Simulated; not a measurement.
## Run report: CH$_{3}$F$_{3}$SeSi, molecular dynamics (part 1 of 2)

CH$_{3}$F$_{3}$SeSi, SMILES C[Se][Si](F)(F)F, computed with RKS r2SCAN-d4/6-31G*.

The geometry comes from this level: PBE0-D4/def2-TZVP.

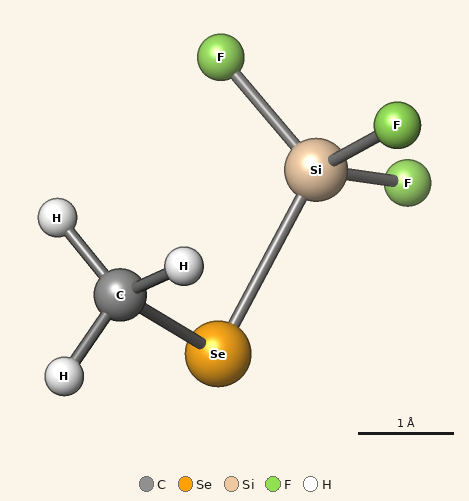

Fig. 1: The structure as given in the input (ball-and-stick view, seen at a tilt). Bond lengths as drawn: C–H 1.09 Å, C–Se 1.96 Å, F–Si 1.57 to 1.58 Å and Se–Si 2.22 Å.

## Input file
```yaml
crystal:
  periodic: [false, false, false]
  atoms:
    - {symbol: C, position_ang: [-0.160042, -1.247482, 0.982487]}
    - {symbol: Se, position_ang: [1.402002, -0.434566, 0.112005]}
    - {symbol: Si, position_ang: [0.250514, 1.152784, -0.932244]}
    - {symbol: F, position_ang: [-0.842206, 0.572094, -1.911845]}
    - {symbol: F, position_ang: [1.238905, 2.045374, -1.771342]}
    - {symbol: F, position_ang: [-0.538496, 2.091037, 0.061814]}
    - {symbol: H, position_ang: [0.232097, -2.079007, 1.564246]}
    - {symbol: H, position_ang: [-0.856380, -1.617733, 0.234292]}
    - {symbol: H, position_ang: [-0.637894, -0.528801, 1.643486]}
basis:
  gaussian: {orbitals: "6-31G*"}
hamiltonian: {xc: {name: r2SCAN}, dispersion: d4}
md: {timestep: 1 fs, n_steps: 30, ensemble: nvt_nose_hoover, temperature: 1500, initial_velocities: maxwell_boltzmann, seed: 263}
```

Machine: 4 threads of Arm Neoverse V2, 23 GiB of memory available, shared host.

Launch command:
```bash
dft run in.yaml --threads 4 --pin off --events-out ev --progress --plain --max-ram 11315MiB
```

## The program's output
```
Functional definition: r2SCAN
  name "r2SCAN"
  cite "Furness, Kaplan, Ning, Perdew & Sun, J. Phys. Chem. Lett. 11, 8208 (2020) doi:10.1021/acs.jpclett.0c02405"
  cite "Furness, Kaplan, Ning, Perdew & Sun, J. Phys. Chem. Lett. 11, 9248 (2020) doi:10.1021/acs.jpclett.0c03077"
  parent r2scan
  parameter k0 = 0.174
  parameter k1 = 0.065
  parameter a1 = 4.9479
  exchange = r2scan_x(k0 = k0, k1 = k1, a1 = a1)
  correlation = r2scan_c
1253 factors; their error is unknown
mean field evaluation 1: about -82450.3666 eV, gradient 5.8e1 eV
mean field evaluation 2: about -82442.0154 eV, gradient 8.8e1 eV
mean field evaluation 4: about -82456.1466 eV, gradient 2.2e0 eV
mean field evaluation 8: about -82456.1590 eV, gradient 4.4e-2 eV
mean field evaluation 16: about -82456.0571 eV, gradient 1.8e-4 eV
mean field -82456.05714154 eV, -3030.2042092288 hartree, gradient 1.5e-5 eV, S^2 0.000000; 0 other end points of the search recorded, 0 dependent functions left out
the calculation of the forces begins
reference -82456.05715199 eV, -3030.2042096125 hartree; 42, 42 occupied and 78, 78 virtual orbitals, 1253 factors
md step     0: t =     0.00 fs  T =  1500.0 K  F+E_penalty+E_count = -82456.11323369 eV  E_kin = 1.357230 eV  conserved = -82454.75600370 eV  (28 SCF iters)
these checks for a lower state are left out or cut short: starts, cluster_reference, orbital_swaps, neighbouring_geometries, increment
1253 factors; their error is unknown
mean field -82456.03121078 eV, -3030.2032562910 hartree, gradient 1.8e-5 eV, S^2 0.000000; 0 other end points of the search recorded, 0 dependent functions left out
the calculation of the forces begins
reference -82456.03122124 eV, -3030.2032566752 hartree; 42, 42 occupied and 78, 78 virtual orbitals, 1253 factors
md step     1: t =     1.00 fs  T =  1474.0 K  F+E_penalty+E_count = -82456.08721958 eV  E_kin = 1.333719 eV  conserved = -82454.75350149 eV  (30 SCF iters, 3 dispersion substeps)
[... from here on the SCF iterations and repeated set-up lines of each step are left out, up to the last step ...]
md step     2: t =     2.00 fs  T =  1374.5 K  F+E_penalty+E_count = -82455.99300188 eV  E_kin = 1.243666 eV  conserved = -82454.74934306 eV  (29 SCF iters, 3 dispersion substeps)
md step     3: t =     3.00 fs  T =  1262.0 K  F+E_penalty+E_count = -82455.89037357 eV  E_kin = 1.141891 eV  conserved = -82454.74851574 eV  (29 SCF iters, 3 dispersion substeps)
md step     4: t =     4.00 fs  T =  1153.9 K  F+E_penalty+E_count = -82455.79388782 eV  E_kin = 1.044052 eV  conserved = -82454.74992766 eV  (30 SCF iters, 3 dispersion substeps)
md step     5: t =     5.00 fs  T =  1031.7 K  F+E_penalty+E_count = -82455.68365936 eV  E_kin = 0.933523 eV  conserved = -82454.75032608 eV  (30 SCF iters, 3 dispersion substeps)
md step     6: t =     6.00 fs  T =   888.3 K  F+E_penalty+E_count = -82455.55242698 eV  E_kin = 0.803796 eV  conserved = -82454.74896157 eV  (30 SCF iters, 3 dispersion substeps)
md step     7: t =     7.00 fs  T =   746.9 K  F+E_penalty+E_count = -82455.42159497 eV  E_kin = 0.675805 eV  conserved = -82454.74629969 eV  (30 SCF iters, 3 dispersion substeps)
md step     8: t =     8.00 fs  T =   649.5 K  F+E_penalty+E_count = -82455.33172911 eV  E_kin = 0.587643 eV  conserved = -82454.74481180 eV  (30 SCF iters, 3 dispersion substeps)
md step     9: t =     9.00 fs  T =   615.7 K  F+E_penalty+E_count = -82455.30329548 eV  E_kin = 0.557123 eV  conserved = -82454.74716016 eV  (30 SCF iters, 3 dispersion substeps)
md step    10: t =    10.00 fs  T =   610.4 K  F+E_penalty+E_count = -82455.30166534 eV  E_kin = 0.552279 eV  conserved = -82454.75069274 eV  (30 SCF iters, 3 dispersion substeps)
md step    11: t =    11.00 fs  T =   582.0 K  F+E_penalty+E_count = -82455.27562222 eV  E_kin = 0.526563 eV  conserved = -82454.75073942 eV  (29 SCF iters, 3 dispersion substeps)
md step    12: t =    12.00 fs  T =   529.1 K  F+E_penalty+E_count = -82455.22403887 eV  E_kin = 0.478724 eV  conserved = -82454.74740612 eV  (30 SCF iters, 3 dispersion substeps)
md step    13: t =    13.00 fs  T =   498.0 K  F+E_penalty+E_count = -82455.19373852 eV  E_kin = 0.450578 eV  conserved = -82454.74569196 eV  (30 SCF iters, 3 dispersion substeps)
md step    14: t =    14.00 fs  T =   514.4 K  F+E_penalty+E_count = -82455.20987893 eV  E_kin = 0.465466 eV  conserved = -82454.74744104 eV  (30 SCF iters, 3 dispersion substeps)
md step    15: t =    15.00 fs  T =   556.4 K  F+E_penalty+E_count = -82455.24894592 eV  E_kin = 0.503425 eV  conserved = -82454.74913834 eV  (30 SCF iters, 3 dispersion substeps)
md step    16: t =    16.00 fs  T =   596.8 K  F+E_penalty+E_count = -82455.28471003 eV  E_kin = 0.539987 eV  conserved = -82454.74904079 eV  (30 SCF iters, 3 dispersion substeps)
md step    17: t =    17.00 fs  T =   635.7 K  F+E_penalty+E_count = -82455.31771356 eV  E_kin = 0.575230 eV  conserved = -82454.74761956 eV  (30 SCF iters, 3 dispersion substeps)
md step    18: t =    18.00 fs  T =   696.3 K  F+E_penalty+E_count = -82455.37008554 eV  E_kin = 0.630001 eV  conserved = -82454.74617544 eV  (49 SCF iters, 3 dispersion substeps)
md step    19: t =    19.00 fs  T =   797.6 K  F+E_penalty+E_count = -82455.46189757 eV  E_kin = 0.721640 eV  conserved = -82454.74749313 eV  (30 SCF iters, 3 dispersion substeps)
md step    20: t =    20.00 fs  T =   915.8 K  F+E_penalty+E_count = -82455.57163715 eV  E_kin = 0.828609 eV  conserved = -82454.75165154 eV  (30 SCF iters, 3 dispersion substeps)
md step    21: t =    21.00 fs  T =   989.9 K  F+E_penalty+E_count = -82455.63921100 eV  E_kin = 0.895714 eV  conserved = -82454.75373451 eV  (30 SCF iters, 3 dispersion substeps)
md step    22: t =    22.00 fs  T =   990.4 K  F+E_penalty+E_count = -82455.63534353 eV  E_kin = 0.896112 eV  conserved = -82454.75121104 eV  (30 SCF iters, 3 dispersion substeps)
md step    23: t =    23.00 fs  T =   950.7 K  F+E_penalty+E_count = -82455.59525830 eV  E_kin = 0.860253 eV  conserved = -82454.74875617 eV  (30 SCF iters, 3 dispersion substeps)
md step    24: t =    24.00 fs  T =   906.2 K  F+E_penalty+E_count = -82455.55441249 eV  E_kin = 0.819933 eV  conserved = -82454.74998911 eV  (30 SCF iters, 3 dispersion substeps)
md step    25: t =    25.00 fs  T =   844.2 K  F+E_penalty+E_count = -82455.49817768 eV  E_kin = 0.763867 eV  conserved = -82454.75154574 eV  (30 SCF iters, 3 dispersion substeps)
md step    26: t =    26.00 fs  T =   741.9 K  F+E_penalty+E_count = -82455.40346691 eV  E_kin = 0.671305 eV  conserved = -82454.75102681 eV  (30 SCF iters, 3 dispersion substeps)
md step    27: t =    27.00 fs  T =   606.0 K  F+E_penalty+E_count = -82455.27695675 eV  E_kin = 0.548306 eV  conserved = -82454.74896438 eV  (30 SCF iters, 3 dispersion substeps)
md step    28: t =    28.00 fs  T =   471.4 K  F+E_penalty+E_count = -82455.15141207 eV  E_kin = 0.426574 eV  conserved = -82454.74637094 eV  (30 SCF iters, 3 dispersion substeps)
md step    29: t =    29.00 fs  T =   380.0 K  F+E_penalty+E_count = -82455.06679474 eV  E_kin = 0.343809 eV  conserved = -82454.74553728 eV  (30 SCF iters, 3 dispersion substeps)
these checks for a lower state are left out or cut short: starts, cluster_reference, orbital_swaps, neighbouring_geometries, increment
1253 factors; their error is unknown
mean field -82454.97991970 eV, -3030.1646220562 hartree, gradient 1.9e-5 eV, S^2 0.000000; 0 other end points of the search recorded, 0 dependent functions left out
the calculation of the forces begins
reference -82454.97993030 eV, -3030.1646224457 hartree; 42, 42 occupied and 78, 78 virtual orbitals, 1253 factors
1253 factors; their error is unknown
mean field evaluation 256: about -82454.9799 eV, gradient 7.3e-5 eV
mean field -82454.97991970 eV, -3030.1646220562 hartree, gradient 1.9e-5 eV, S^2 0.000000; 1 other end points of the search recorded, 0 dependent functions left out
the calculation of the forces begins
reference -82454.97993030 eV, -3030.1646224457 hartree; 42, 42 occupied and 78, 78 virtual orbitals, 1253 factors
md step    30: t =    30.00 fs  T =   343.4 K  F+E_penalty+E_count = -82455.03503657 eV  E_kin = 0.310724 eV  conserved = -82454.74778116 eV  (48 SCF iters, 3 dispersion substeps)
```

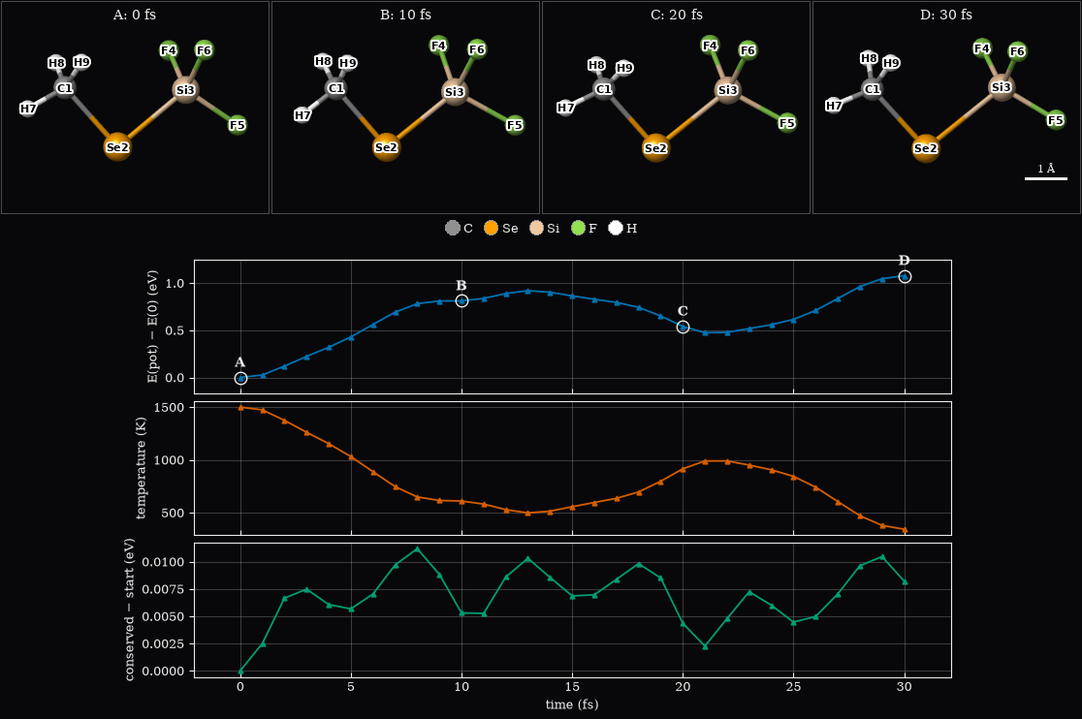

Fig. 2: Frames of the molecular dynamics (ball-and-stick, seen at a tilt) above the curves, on which the letters mark them. The trajectory kept here has 31 frames over 30 fs. The temperature starts at 1500 K, ranges from 343 to 1500 K and averages 714 K over the second half. The potential energy ends 1.078 eV above its first value. The conserved quantity stays within 0.011 eV. After an unweighted best fit of the last frame on the first, the root-mean-square displacement is 0.16 Å.

```
Total energy: -82455.03504717 eV, -3030.1666479535 hartree
Atom 0 at    -0.129634    -1.291177     1.158512 Å, force    -1.329408     2.579113    -0.262468 eV/Å
Atom 1 at     1.431831    -0.512535     0.151485 Å, force    -1.058418     0.910583    -0.823935 eV/Å
Atom 2 at     0.204597     1.211911    -1.107217 Å, force     3.339574    -2.417343     4.367086 eV/Å
Atom 3 at    -0.894893     0.609539    -1.931956 Å, force    -2.714034    -1.579129    -2.945822 eV/Å
Atom 4 at     1.165796     2.255678    -1.674732 Å, force     1.993552     1.179170    -2.185273 eV/Å
Atom 5 at    -0.479736     2.102561    -0.063134 Å, force    -1.824462     1.325865     2.211098 eV/Å
Atom 6 at     0.136564    -2.123451     1.763265 Å, force     0.603627    -0.874779     0.266423 eV/Å
Atom 7 at    -0.942863    -1.495848     0.471730 Å, force     0.091259    -0.726320    -0.467326 eV/Å
Atom 8 at    -0.612326    -0.511224     1.804814 Å, force     0.898309    -0.397160    -0.159783 eV/Å
Dipole moment:    -0.269725    -0.202313    -0.001295 e Å
```

## Trajectory as extended XYZ (Å, eV, eV/Å), 31 frames, from step=0 to step=30
```
9
Properties=species:S:1:pos:R:3:forces:R:3 step=0 time_fs=0.0 energy=-82456.11323 temperature=1500.0
C    -0.1600   -1.2475    0.9825   -0.1081  -0.0508   0.0553
Se    1.4020   -0.4346    0.1120    0.3412   0.0659  -0.1026
Si    0.2505    1.1528   -0.9322    0.2341  -0.3543   0.2374
F    -0.8422    0.5721   -1.9118   -0.4334  -0.2888  -0.3828
F     1.2389    2.0454   -1.7713    0.4416   0.3416  -0.3311
F    -0.5385    2.0910    0.0618   -0.3040   0.3492   0.4484
H     0.2321   -2.0790    1.5642    0.0223  -0.1014   0.0749
H    -0.8564   -1.6177    0.2343   -0.1112  -0.0512  -0.0907
H    -0.6379   -0.5288    1.6435   -0.0826   0.0898   0.0912
9
Properties=species:S:1:pos:R:3:forces:R:3 step=1 time_fs=1.0 energy=-82456.08722 temperature=1474.0
C    -0.1560   -1.2416    0.9831    0.3903  -1.2995   0.0552
Se    1.4025   -0.4382    0.1145    0.3141   0.1566  -0.1737
Si    0.2566    1.1463   -0.9312   -0.2608   0.0742  -0.3648
F    -0.8595    0.5679   -1.9232    0.2137   0.0074   0.1556
F     1.2433    2.0647   -1.7727    0.0869  -0.0610  -0.0448
F    -0.5397    2.0983    0.0607   -0.1064   0.0643   0.2201
H     0.2780   -2.0796    1.5741   -0.4441   0.4282  -0.3886
H    -0.8820   -1.6098    0.2600    0.1050  -0.1876  -0.1774
H    -0.6472   -0.5651    1.6395   -0.2988   0.8175   0.7185
9
Properties=species:S:1:pos:R:3:forces:R:3 step=2 time_fs=2.0 energy=-82455.99300 temperature=1374.5
C    -0.1516   -1.2368    0.9838    0.6039  -2.0554   0.0906
Se    1.4030   -0.4417    0.1169    0.2992   0.2422  -0.2424
Si    0.2625    1.1398   -0.9303   -0.7117   0.5287  -0.8858
F    -0.8767    0.5638   -1.9346    0.7857   0.2542   0.6230
F     1.2478    2.0839   -1.7741   -0.2338  -0.4473   0.2180
F    -0.5409    2.1057    0.0597    0.0850  -0.2128   0.0038
H     0.3196   -2.0761    1.5802   -0.8162   0.7276  -0.6767
H    -0.9066   -1.6036    0.2839    0.3509  -0.2830  -0.2292
H    -0.6594   -0.5936    1.6425   -0.3631   1.2458   1.0988
9
Properties=species:S:1:pos:R:3:forces:R:3 step=3 time_fs=3.0 energy=-82455.89037 temperature=1262.0
C    -0.1467   -1.2337    0.9846    0.3456  -2.1018   0.3725
Se    1.4035   -0.4453    0.1193    0.3025   0.3236  -0.3141
Si    0.2682    1.1335   -0.9297   -1.1142   0.9865  -1.3207
F    -0.8935    0.5598   -1.9456    1.2799   0.4545   1.0182
F     1.2521    2.1029   -1.7753   -0.5153  -0.8085   0.4513
F    -0.5421    2.1129    0.0587    0.2652  -0.4753  -0.1953
H     0.3535   -2.0656    1.5799   -1.0308   0.7570  -0.7546
H    -0.9279   -1.6002    0.3057    0.5842  -0.3328  -0.2587
H    -0.6750   -0.6102    1.6559   -0.1170   1.1969   1.0014
9
Properties=species:S:1:pos:R:3:forces:R:3 step=4 time_fs=4.0 energy=-82455.79389 temperature=1153.9
C    -0.1415   -1.2322    0.9857   -0.2986  -1.5700   0.8315
Se    1.4041   -0.4488    0.1217    0.3232   0.4016  -0.3912
Si    0.2736    1.1275   -0.9295   -1.4654   1.4277  -1.6723
F    -0.9096    0.5560   -1.9560    1.6995   0.6139   1.3450
F     1.2562    2.1215   -1.7764   -0.7572  -1.1399   0.6528
F    -0.5432    2.1199    0.0576    0.4293  -0.7175  -0.3733
H     0.3774   -2.0479    1.5723   -1.0588   0.5256  -0.6237
H    -0.9436   -1.6000    0.3250    0.7621  -0.3420  -0.2788
H    -0.6918   -0.6153    1.6790    0.3659   0.8006   0.5100
9
Properties=species:S:1:pos:R:3:forces:R:3 step=5 time_fs=5.0 energy=-82455.68366 temperature=1031.7
C    -0.1366   -1.2320    0.9874   -1.0731  -0.7362   1.2031
Se    1.4047   -0.4523    0.1240    0.3539   0.4747  -0.4704
Si    0.2784    1.1220   -0.9299   -1.7635   1.8360  -1.9445
F    -0.9249    0.5525   -1.9658    2.0496   0.7383   1.6086
F     1.2599    2.1396   -1.7771   -0.9607  -1.4382   0.8213
F    -0.5440    2.1265    0.0564    0.5745  -0.9353  -0.5285
H     0.3913   -2.0251    1.5587   -0.8855   0.0545  -0.2963
H    -0.9520   -1.6030    0.3416    0.8497  -0.3228  -0.3033
H    -0.7050   -0.6128    1.7069    0.8551   0.3290  -0.0900
9
Properties=species:S:1:pos:R:3:forces:R:3 step=6 time_fs=6.0 energy=-82455.55243 temperature=888.3
C    -0.1325   -1.2324    0.9901   -1.7555   0.1761   1.3220
Se    1.4054   -0.4557    0.1263    0.3853   0.5394  -0.5459
Si    0.2826    1.1171   -0.9310   -2.0080   2.1983  -2.1427
F    -0.9391    0.5494   -1.9748    2.3361   0.8338   1.8152
F     1.2631    2.1569   -1.7773   -1.1279  -1.7014   0.9569
F    -0.5446    2.1327    0.0548    0.6982  -1.1262  -0.6602
H     0.3966   -2.0019    1.5424   -0.5333  -0.5906   0.1778
H    -0.9522   -1.6091    0.3554    0.8260  -0.2903  -0.3453
H    -0.7101   -0.6071    1.7340    1.1791  -0.0390  -0.5776
9
Properties=species:S:1:pos:R:3:forces:R:3 step=7 time_fs=7.0 energy=-82455.42160 temperature=746.9
C    -0.1299   -1.2326    0.9939   -2.1654   0.9415   1.2383
Se    1.4061   -0.4590    0.1285    0.4096   0.5910  -0.6113
Si    0.2862    1.1130   -0.9328   -2.2009   2.5039  -2.2760
F    -0.9522    0.5468   -1.9829    2.5678   0.9069   1.9734
F     1.2658    2.1733   -1.7771   -1.2617  -1.9286   1.0602
F    -0.5448    2.1383    0.0529    0.7983  -1.2883  -0.7679
H     0.3969   -1.9842    1.5277   -0.1189  -1.2264   0.6580
H    -0.9446   -1.6180    0.3658    0.6896  -0.2559  -0.4107
H    -0.7039   -0.6018    1.7555    1.2816  -0.2442  -0.8640
9
Properties=species:S:1:pos:R:3:forces:R:3 step=8 time_fs=8.0 energy=-82455.33173 temperature=649.5
C    -0.1290   -1.2321    0.9986   -2.1082   1.2516   1.1325
Se    1.4069   -0.4623    0.1306    0.4225   0.6264  -0.6626
Si    0.2890    1.1098   -0.9354   -2.3433   2.7463  -2.3516
F    -0.9639    0.5445   -1.9899    2.7514   0.9627   2.0897
F     1.2678    2.1888   -1.7764   -1.3654  -2.1198   1.1326
F    -0.5445    2.1432    0.0506    0.8736  -1.4202  -0.8516
H     0.3960   -1.9783    1.5193    0.1404  -1.5518   0.9229
H    -0.9303   -1.6293    0.3723    0.4660  -0.2205  -0.4875
H    -0.6854   -0.5988    1.7688    1.1630  -0.2747  -0.9244
```

The run behind this (9 atoms in its input) took 76 s (wall time) on 4 threads of Arm Neoverse V2. The machine was shared with other jobs. The program was a development build.
